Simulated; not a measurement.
# Vibrational spectrum of crystalline Rh

Rhodium (Rh) in the cubic space group Fm3̄m, with a = 3.779 Å. The phonons were computed with PBEsol from force constants that density-functional perturbation theory gave on 4 × 4 × 4 wavevectors (a plane-wave cutoff of 420 eV and 24 × 24 × 24 k-points), at the computed lattice constants. The density of states beside it is slightly smoothed.

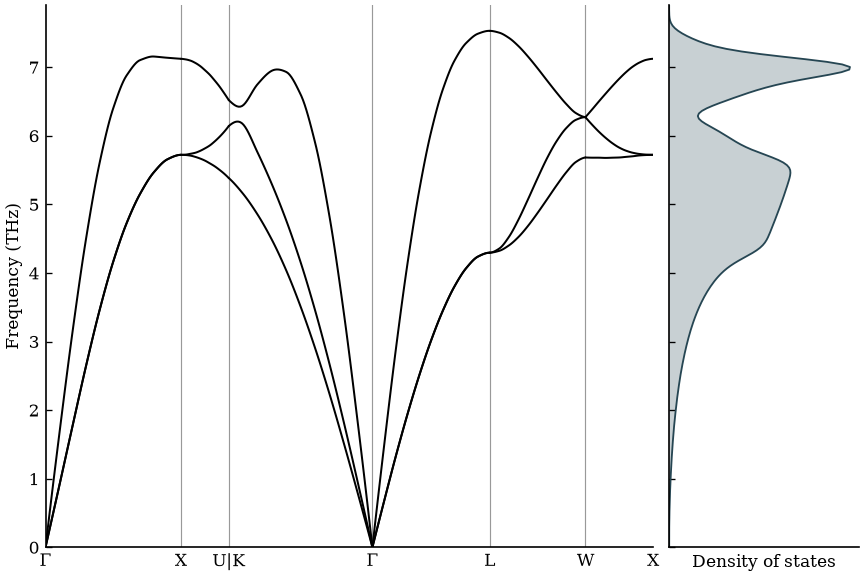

One atom in the primitive cell leaves just the three acoustic branches. Half of the modes lie below 5.37 THz, and the density of states is highest near 7.02 THz. The slopes of the acoustic branches next to Γ give speeds of sound towards X of 3.3 km/s for the two transverse waves and 6.1 km/s for the longitudinal one. With these modes the heat capacity at 300 K is 94 % of the Dulong–Petit value. The zero-point energy comes to 33.4 meV per atom.

| point | frequencies (THz) |
| --- | --- |
| Γ | 0.00 (3×) |
| X | 5.72 (2×), 7.12 |
| U, K | 5.38, 6.14, 6.52 |
| L | 4.30 (2×), 7.53 |
| W | 5.68, 6.27 (2×) |

Measured cost: 4.4 min on 4 threads of Arm Neoverse V2, shared host (DFPT phonons, PBEsol, Rh, 1 atom, k-mesh 24×24×24, cutoff 420 eV, q-mesh 4×4×4).
